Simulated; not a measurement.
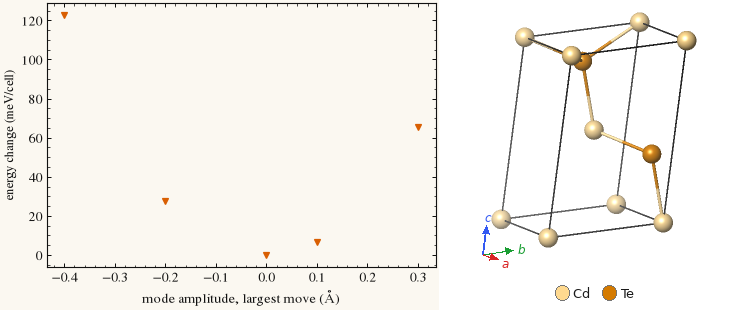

The plot gives the computed energy change against mode amplitude for CdTe, space group F-43m (No. 216). The cell is drawn beside the plot.

Cell as given: a = 4.679 Å, b = 4.679 Å, c = 8.105 Å, α = 73.22°, β = 73.22°, γ = 60.00°; 4 atoms.

Computed with an electronic-structure code: a normal mode of the cell frozen into a crystal at growing amplitude, by plane-wave density functional theory with PAW datasets, free energies less that of the undisturbed cell; scalar-relativistic. Level: PBE, no spin polarisation.

- wave cutoff: 420 eV
- k mesh: 12×12×8
- occupations: Gaussian
- smearing width: 0.05 eV
- k shift: (0, 0, 0) (mesh steps)
- start: relaxed

Give the values behind the plot as a table.

```
mode amplitude, largest move (Å)  energy change (meV/cell)
                            -0.4                     122.7
                            -0.2                      27.6
                             0.0                       0.0
                             0.1                       6.7
                             0.3                      65.3
```

Timing: 5 of the runs behind this (PBE single point; inputs of 4 atoms) took 81 s to 2.9 min of wall time each (median 2.2 min), on 2 threads of Intel Xeon at 2.7 GHz. The hosts were shared, so the times are rough. The program was a development build.
